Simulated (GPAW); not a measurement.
# XANES of NaHF₂ at the F K edge

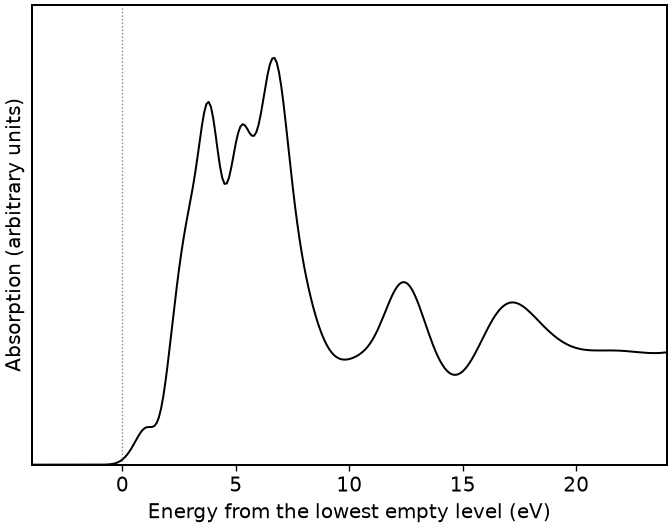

NaHF₂ (space group R3̄m, No. 166); a = 3.474 Å and c = 13.750 Å. The nearest neighbour of the absorbing F atom is H at 1.13 Å. The F K edge was computed with LDA in GPAW, from dipole transitions into the empty bands. One of the 24 atoms of the repeated cell carries a full core hole. The lines are broadened by a Gaussian of 0.9 eV full width that widens to 3.5 eV at 25 eV.

The strongest maximum lies 6.7 eV above the lowest empty level, with others at 3.8 eV, 5.3 eV, 12.4 eV and 17.2 eV (89 %, 84 %, 45 % and 40 % of its height). It climbs through half its greatest height at 2.5 eV. Only 6.9 Å part a hole from its images, so a larger cell could change the shape somewhat.

Wall times of the underlying runs (GPAW, LDA, NaHF2, cutoff 500 eV), all on 4 MPI ranks of Arm Neoverse V2, shared host:

| run | atoms | k-mesh | spectrum's k-mesh | empty bands | core hole | wall time |
| --- | --- | --- | --- | --- | --- | --- |
| SCF | 4 | 8×8×8 | – | – | – | 22 s |
| core-level spectrum | 24 | 3×3×3 | 4×4×4 | 173 | FCH | 9.5 min |
